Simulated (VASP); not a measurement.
# CdTe: band edges, masses and strain, part 2 of 7

Wanted: where the band edges of CdTe lie, how heavy the carriers are and how strain moves the gap. The start is a cell from a database of measured crystal structures.

VASP 6.6.1, plane waves and PAW; the level of theory is named at each step.

So far, least gap on mesh and path (eV): step 3 (bands on a dense mesh) 0.652.

The database entry behind the starting cell differs from later determinations by our own check (an axis about 1.1 % short against later determinations), so it need not match the best structure at ambient conditions.

## 4. Effective masses

Level of this step: LDA; plane waves and PAW (Cd, Te) (VASP).

Masses follow from the curvature at each edge; two step lengths test the parabola and the numerical noise.

INCAR reads:

```
SYSTEM = CdTe
PREC = Accurate
ENCUT = 400
EDIFF = 1E-08
NELM = 100
ISMEAR = 0
SIGMA = 0.02
LREAL = .FALSE.
ALGO = Normal
GGA = CA
NBANDS = 15
LORBIT = 11
LWAVE = .FALSE.
LCHARG = .FALSE.
KPAR = 4
```

POSCAR reads:

```
CdTe
1.0
    0.0000000000      3.2050000000      3.2050000000
    3.2050000000      0.0000000000      3.2050000000
    3.2050000000      3.2050000000      0.0000000000
Cd Te
1 1
Direct
    0.0000000000      0.0000000000      0.0000000000
    0.2500000000      0.2500000000      0.2500000000
```

KPOINTS reads:

```
Automatic mesh
0
Gamma
8 8 8
0 0 0
```

KPOINTS_OPT reads:

```
points round the band edges
26
Reciprocal
  0.0000000000   0.0000000000   0.0000000000 1
  0.0000000000   0.0000000000   0.0000000000 1
  0.0000000000  -0.0040807327  -0.0040807327 1
 -0.0000000000   0.0040807327   0.0040807327 1
 -0.0040807327   0.0000000000  -0.0040807327 1
  0.0040807327   0.0000000000   0.0040807327 1
 -0.0040807327  -0.0040807327   0.0000000000 1
  0.0040807327   0.0040807327   0.0000000000 1
  0.0000000000  -0.0153027478  -0.0153027478 1
 -0.0000000000   0.0153027478   0.0153027478 1
 -0.0153027478   0.0000000000  -0.0153027478 1
  0.0153027478   0.0000000000   0.0153027478 1
 -0.0153027478  -0.0153027478   0.0000000000 1
  0.0153027478   0.0153027478   0.0000000000 1
  0.0000000000  -0.0040807327  -0.0040807327 1
 -0.0000000000   0.0040807327   0.0040807327 1
 -0.0040807327   0.0000000000  -0.0040807327 1
  0.0040807327   0.0000000000   0.0040807327 1
 -0.0040807327  -0.0040807327   0.0000000000 1
  0.0040807327   0.0040807327   0.0000000000 1
  0.0000000000  -0.0153027478  -0.0153027478 1
 -0.0000000000   0.0153027478   0.0153027478 1
 -0.0153027478   0.0000000000  -0.0153027478 1
  0.0153027478   0.0000000000   0.0153027478 1
 -0.0153027478  -0.0153027478   0.0000000000 1
  0.0153027478   0.0153027478   0.0000000000 1
```

The projector-augmented-wave data sets are Cd and Te (LDA family, release 64).

Started as:

```sh
> mpirun -np 4 vasp_std
```

Log:

```text
[... set-up lines as in an earlier step ...]
 entering main loop
       N       E                     dE             d eps       ncg     rms          rms(c)
[... 11 cycles as in an earlier step ...]
DAV:  12    -0.604902831242E+01    0.92440E-06   -0.20340E-06   991   0.124E-02    0.158E-02
DAV:  13    -0.604902824371E+01    0.68714E-07   -0.58663E-07  1031   0.366E-03    0.284E-03
DAV:  14    -0.604902823756E+01    0.61502E-08   -0.49090E-08  1143   0.248E-03
   1 F= -.60490282E+01 E0= -.60490282E+01  d E =-.132422E-17
 Start KPOINTS_OPT (optional k-point list driver)
k-point batch [1-26\26]
       N       E                     dE             ncg
DAV:   1     0.108958611043E+04    0.20575E+03      780
DAV:   2    -0.143778153356E+04   -0.25274E+04      871
DAV:   3    -0.153680149179E+04   -0.99020E+02      857
DAV:   4    -0.153761574537E+04   -0.81425E+00     1275
DAV:   5    -0.153761789552E+04   -0.21501E-02      983
DAV:   6    -0.153761795279E+04   -0.57271E-04     1331
DAV:   7    -0.153761795303E+04   -0.23849E-06      962
DAV:   8    -0.153761795303E+04   -0.52100E-08      908
```

It took 11 s on 4 MPI ranks of Intel Xeon Platinum 8488C (Sapphire Rapids), shared host; peak memory 0.63 GiB.

From OUTCAR (step 4):

```text
The static configuration has the point symmetry T_d .

 Found     29 irreducible k-points:

   NELECT =      18.0000    total number of electrons

 E-fermi :   2.5790

 k-point     1 :       0.0000    0.0000    0.0000
  band No.  band energies     occupation
    ...
      5      -5.6540      2.00000
      6      -5.6540      2.00000
      7       2.4667      2.00000
      8       2.4667      2.00000
      9       2.4667      2.00000
     10       3.1186      0.00000
     11       6.9437      0.00000
     12       6.9437      0.00000
     13       6.9437      0.00000
     14       9.7289      0.00000
    ...

 k-point     2 :       0.1250    0.0000    0.0000
  band No.  band energies     occupation
    ...
      5      -5.6547      2.00000
      6      -5.6547      2.00000
      7       1.1558      2.00000
      8       2.3163      2.00000
      9       2.3163      2.00000
     10       4.0443      0.00000
     11       6.9267      0.00000
     12       7.1667      0.00000
     13       7.1667      0.00000
     14      10.5036      0.00000
    ...

  Total       -0.0307609     -0.0307609     -0.0307609      0.0000000      0.0000000      0.0000000
  in kB       -0.7485060     -0.7485060     -0.7485060      0.0000000      0.0000000      0.0000000
  external PRESSURE =      -0.7485060 kB  Pullay stress =       0.0000000 kB

  FREE ENERGIE OF THE ION-ELECTRON SYSTEM (eV)
  ---------------------------------------------------
  free  energy   TOTEN  =        -6.0490282376 eV

  energy  without entropy=       -6.0490282376  energy(sigma->0) =       -6.04902824

[... 10 parts as in an earlier step ...]

[... 5 further parts left out ...]
```

Numbers from this step:

- SCF cycles: 14
- bands: 15
- irreducible k-points: 29
- free energy (TOTEN): -6.049 eV
- Fermi energy: 2.579 eV
- pressure: -0.07485 GPa

Central differences; holes have negative curvature. Effective masses along the Cartesian axes:

| edge | band from the gap | direction | step (Å⁻¹) | mass (electron masses) |
| --- | --- | --- | --- | --- |
| VBM | -1 | x | 0.008 | -0.4752 |
| VBM | -2 | x | 0.008 | -0.4752 |
| VBM | -3 | x | 0.008 | -0.05363 |
| VBM | -1 | y | 0.008 | -0.4752 |
| VBM | -2 | y | 0.008 | -0.4752 |
| VBM | -3 | y | 0.008 | -0.05363 |
| VBM | -1 | z | 0.008 | -0.4752 |
| VBM | -2 | z | 0.008 | -0.4752 |
| VBM | -3 | z | 0.008 | -0.05363 |
| VBM | -1 | x | 0.03 | -0.4765 |
| VBM | -2 | x | 0.03 | -0.4765 |
| VBM | -3 | x | 0.03 | -0.05817 |
| VBM | -1 | y | 0.03 | -0.4765 |
| VBM | -2 | y | 0.03 | -0.4765 |
| VBM | -3 | y | 0.03 | -0.05817 |
| VBM | -1 | z | 0.03 | -0.4765 |
| VBM | -2 | z | 0.03 | -0.4765 |
| VBM | -3 | z | 0.03 | -0.05817 |
| CBM | 1 | x | 0.008 | 0.0529 |
| CBM | 1 | y | 0.008 | 0.0529 |
| CBM | 1 | z | 0.008 | 0.0529 |
| CBM | 1 | x | 0.03 | 0.05732 |
| CBM | 1 | y | 0.03 | 0.05732 |
| CBM | 1 | z | 0.03 | 0.05732 |

The run ends at a pressure of -0.07 GPa.

## 5. Bands with spin-orbit coupling

This step: LDA, spin-orbit coupling; plane waves and PAW (Cd, Te) (VASP 6.6.1).

Spin-orbit coupling can split and shift the band edges, more so for heavy elements, so the bands are solved again with spinors.

INCAR reads:

```
SYSTEM = CdTe
PREC = Accurate
ENCUT = 400
EDIFF = 1E-06
NELM = 100
ISMEAR = 0
SIGMA = 0.02
LREAL = .FALSE.
ALGO = Normal
GGA = CA
LNONCOLLINEAR = .TRUE.
MAGMOM = 0 0 0 0 0 0
NBANDS = 30
GGA_COMPAT = .FALSE.
LASPH = .TRUE.
LSORBIT = .TRUE.
LORBIT = 11
LWAVE = .FALSE.
LCHARG = .FALSE.
KPAR = 4
ISIF = 2
```

POSCAR is that of step 4.

KPOINTS is that of step 4.

KPOINTS_OPT reads:

```
Line mode
16
Line-mode
Reciprocal
  0.00000000   0.00000000   0.00000000 GAMMA
  0.50000000   0.00000000   0.50000000 X

  0.50000000   0.00000000   0.50000000 X
  0.50000000   0.25000000   0.75000000 W

  0.50000000   0.25000000   0.75000000 W
  0.37500000   0.37500000   0.75000000 K

  0.37500000   0.37500000   0.75000000 K
  0.00000000   0.00000000   0.00000000 GAMMA

  0.00000000   0.00000000   0.00000000 GAMMA
  0.50000000   0.50000000   0.50000000 L

  0.50000000   0.50000000   0.50000000 L
  0.62500000   0.25000000   0.62500000 U

  0.62500000   0.25000000   0.62500000 U
  0.50000000   0.25000000   0.75000000 W

  0.50000000   0.25000000   0.75000000 W
  0.50000000   0.50000000   0.50000000 L

  0.50000000   0.50000000   0.50000000 L
  0.37500000   0.37500000   0.75000000 K

  0.62500000   0.25000000   0.62500000 U
  0.50000000   0.00000000   0.50000000 X
```

Started as:

```sh
> mpirun -np 4 vasp_ncl
```

Log:

```text
[... set-up lines as in an earlier step ...]
 entering main loop
       N       E                     dE             d eps       ncg     rms          rms(c)
DAV:   1     0.982607919278E+02    0.98261E+02   -0.69946E+03  2604   0.850E+02
DAV:   2    -0.181346504110E+01   -0.10007E+03   -0.96415E+02  2896   0.245E+02
DAV:   3    -0.636977230085E+01   -0.45563E+01   -0.45320E+01  3058   0.536E+01
DAV:   4    -0.642649626057E+01   -0.56724E-01   -0.56713E-01  3222   0.524E+00
DAV:   5    -0.642714194183E+01   -0.64568E-03   -0.64568E-03  3018   0.547E-01    0.672E+00
DAV:   6    -0.620463921793E+01    0.22250E+00   -0.35724E-01  2826   0.838E+00    0.512E+00
DAV:   7    -0.618471387495E+01    0.19925E-01   -0.11566E-01  2880   0.227E+00    0.252E+00
DAV:   8    -0.618246935887E+01    0.22445E-02   -0.81354E-03  2934   0.963E-01    0.968E-01
DAV:   9    -0.618193281003E+01    0.53655E-03   -0.46796E-04  2868   0.210E-01    0.305E-01
DAV:  10    -0.618185640885E+01    0.76401E-04   -0.35696E-04  2856   0.170E-01    0.531E-02
DAV:  11    -0.618185685101E+01   -0.44216E-06   -0.19575E-05  2984   0.575E-02    0.230E-02
DAV:  12    -0.618185861363E+01   -0.17626E-05   -0.54814E-06  3050   0.191E-02    0.132E-02
DAV:  13    -0.618185844353E+01    0.17010E-06   -0.43202E-07  1602   0.822E-03
   1 F= -.61818584E+01 E0= -.61818584E+01  d E =-.128499E-12  mag=    -0.0000     0.0000    -0.0000
 Start KPOINTS_OPT (optional k-point list driver)
k-point batch [1-43\160]
       N       E                     dE             ncg
DAV:   1     0.121872743818E+04   -0.15671E+05     2628
DAV:   2    -0.298599964351E+04   -0.42047E+04     2882
DAV:   3    -0.316764266834E+04   -0.18164E+03     3118
DAV:   4    -0.316987572170E+04   -0.22331E+01     3312
DAV:   5    -0.316989670901E+04   -0.20987E-01     3052
DAV:   6    -0.316989724773E+04   -0.53872E-03     3342
DAV:   7    -0.316989726093E+04   -0.13195E-04     2798
DAV:   8    -0.316989726133E+04   -0.40901E-06     2132
[...]
k-point batch [130-160\160]
       N       E                     dE             ncg
DAV:   1     0.598339860186E+04   -0.13661E+05     1868
DAV:   2     0.290939767107E+04   -0.30740E+04     2122
DAV:   3     0.277527042825E+04   -0.13413E+03     2252
DAV:   4     0.277374311532E+04   -0.15273E+01     2352
DAV:   5     0.277372974694E+04   -0.13368E-01     2184
DAV:   6     0.277372942971E+04   -0.31723E-03     2368
DAV:   7     0.277372942184E+04   -0.78673E-05     1944
DAV:   8     0.277372942161E+04   -0.23146E-06     1460
```

Wall time 91 s (4 MPI ranks); peak memory 1.3 GiB.

From OUTCAR (step 5):

```text
   k-points           NKPTS =     43   k-points in BZ     NKDIM =     43   number of bands    NBANDS=     30

   NELECT =      18.0000    total number of electrons

 E-fermi :   2.8376

 k-point     1 :       0.0000    0.0000    0.0000
  band No.  band energies     occupation
    ...
     14       1.8849      1.00000
     15       2.7489      1.00000
     16       2.7489      1.00000
     17       2.7489      1.00000
     18       2.7489      1.00000
     19       3.1221      0.00000
     20       3.1221      0.00000
     21       6.7081      0.00000
     22       6.7081      0.00000
     23       7.0521      0.00000
    ...

  Total       -0.0132507     -0.0132507     -0.0132507     -0.0000000      0.0000000     -0.0000000
  in kB       -0.3224294     -0.3224294     -0.3224294     -0.0000000      0.0000000     -0.0000000
  external PRESSURE =      -0.3224294 kB  Pullay stress =       0.0000000 kB

 POSITION                                       TOTAL-FORCE (eV/Angst)
 -----------------------------------------------------------------------------------
      0.00000      0.00000      0.00000        -0.000000     -0.000000     -0.000000
      1.60250      1.60250      1.60250         0.000000      0.000000      0.000000
 -----------------------------------------------------------------------------------
    total drift:                                0.000000      0.000000      0.000000

  FREE ENERGIE OF THE ION-ELECTRON SYSTEM (eV)
  ---------------------------------------------------
  free  energy   TOTEN  =        -6.1818584435 eV

  energy  without entropy=       -6.1818584435  energy(sigma->0) =       -6.18185844

 Spin-Orbit-Coupling matrix elements
 Ion:    1  E_soc:     -0.0650506
 Ion:    2  E_soc:     -0.2035146

 magnetization (x)
# of ion       s       p       d       tot
------------------------------------------
    1       -0.000   0.000   0.000   0.000
    2        0.000  -0.000   0.000  -0.000
--------------------------------------------------
tot         -0.000   0.000   0.000  -0.000

 magnetization (y)
# of ion       s       p       d       tot
------------------------------------------
    1        0.000   0.000   0.000   0.000
    2        0.000  -0.000   0.000  -0.000
--------------------------------------------------
tot          0.000  -0.000   0.000   0.000

 magnetization (z)
# of ion       s       p       d       tot
------------------------------------------
    1        0.000  -0.000   0.000   0.000
    2       -0.000   0.000   0.000  -0.000
--------------------------------------------------
tot          0.000  -0.000   0.000   0.000

[... 6 parts as in an earlier step ...]

[... 10 further parts left out ...]
```

LASPH is switched on together with spin-orbit coupling, so the change from the scalar run holds both.

This step gave:

```
SCF cycles                        : 13
bands                             : 30
irreducible k-points              : 43
free energy (TOTEN)               : -6.182 eV
Fermi energy                      : 2.838 eV
pressure                          : -0.03224 GPa
least gap on mesh and path        : 0.3729 eV
least direct gap on mesh and path : 0.3729 eV
```

The spin moment in the PAW sphere vanishes on all atoms.

On-site spin-orbit energy by atom:

| atom | on-site spin-orbit energy (eV) |
| --- | --- |
| Cd1 | -0.065 |
| Te2 | -0.204 |

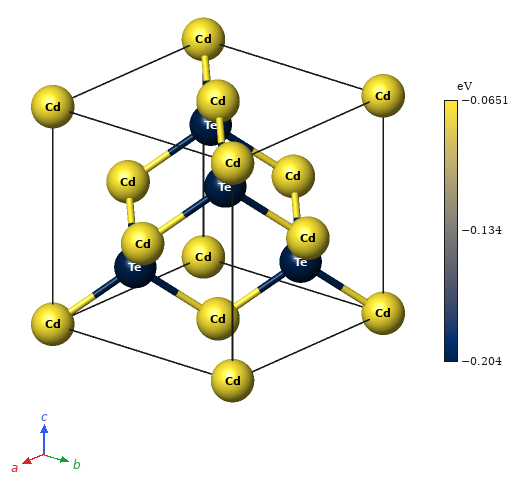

Atoms coloured by on-site spin-orbit energy. Bonds to atoms that aren't drawn are left out. Some periodic images of atoms are drawn too.

Electronic bands along the path, in eV, zero at the valence-band top; v1 is the highest filled band, c1 the lowest empty one:

| point | v4 | v3 | v2 | v1 | c1 | c2 | c3 | c4 |
| --- | --- | --- | --- | --- | --- | --- | --- | --- |
| Γ | 0.00 | 0.00 | 0.00 | 0.00 | 0.37 | 0.37 | 3.96 | 3.96 |
| X | -2.47 | -2.47 | -2.13 | -2.13 | 2.09 | 2.09 | 2.26 | 2.26 |
| W | -3.07 | -2.63 | -2.62 | -2.60 | 3.75 | 4.17 | 4.25 | 4.32 |
| K | -3.21 | -2.93 | -1.95 | -1.92 | 2.43 | 2.46 | 4.06 | 4.26 |
| Γ | 0.00 | 0.00 | 0.00 | 0.00 | 0.37 | 0.37 | 3.96 | 3.96 |
| L | -1.39 | -1.39 | -0.86 | -0.86 | 1.41 | 1.41 | 4.73 | 4.73 |
| U | -3.21 | -2.93 | -1.95 | -1.92 | 2.43 | 2.46 | 4.06 | 4.26 |
| W | -3.07 | -2.63 | -2.62 | -2.60 | 3.75 | 4.17 | 4.25 | 4.32 |
| L | -1.39 | -1.39 | -0.86 | -0.86 | 1.41 | 1.41 | 4.73 | 4.73 |
| K | -3.21 | -2.93 | -1.95 | -1.92 | 2.43 | 2.46 | 4.06 | 4.26 |
| jump to U | -3.21 | -2.93 | -1.95 | -1.92 | 2.43 | 2.46 | 4.06 | 4.26 |
| X | -2.47 | -2.47 | -2.13 | -2.13 | 2.09 | 2.09 | 2.26 | 2.26 |

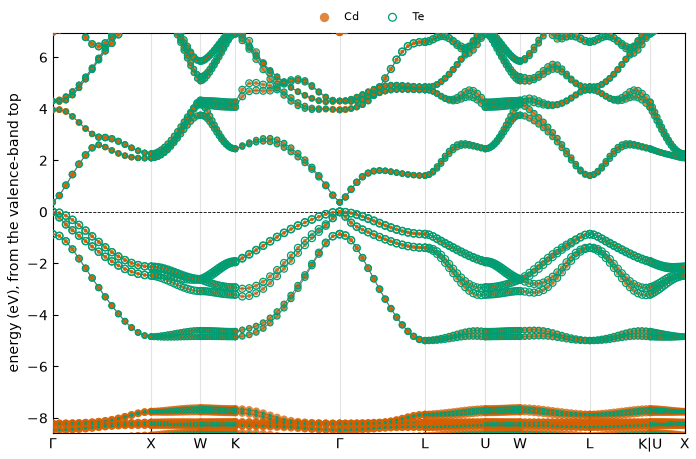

Electronic bands along the path; dots are coloured as in the legend, and their area grows with the weight.

(Part 2 of 7 ends here.)

[Lines on the potential files, build, host, timing and source positions are cut from VASP's logs without a mark.]

[Logs are printed without paths, hosts, clocks, repeated set-up lines and the standing remarks that a program may print on its own settings, such as how far it seeks lower states.]

[Hosts, paths, dates, database ids (printed as entryN), source tags and the programs' standing remarks are cut or masked in the printed files.]

[In band tables of VASP the shares of atoms and orbitals are scaled to a sum of 1 inside the atoms' spheres.]
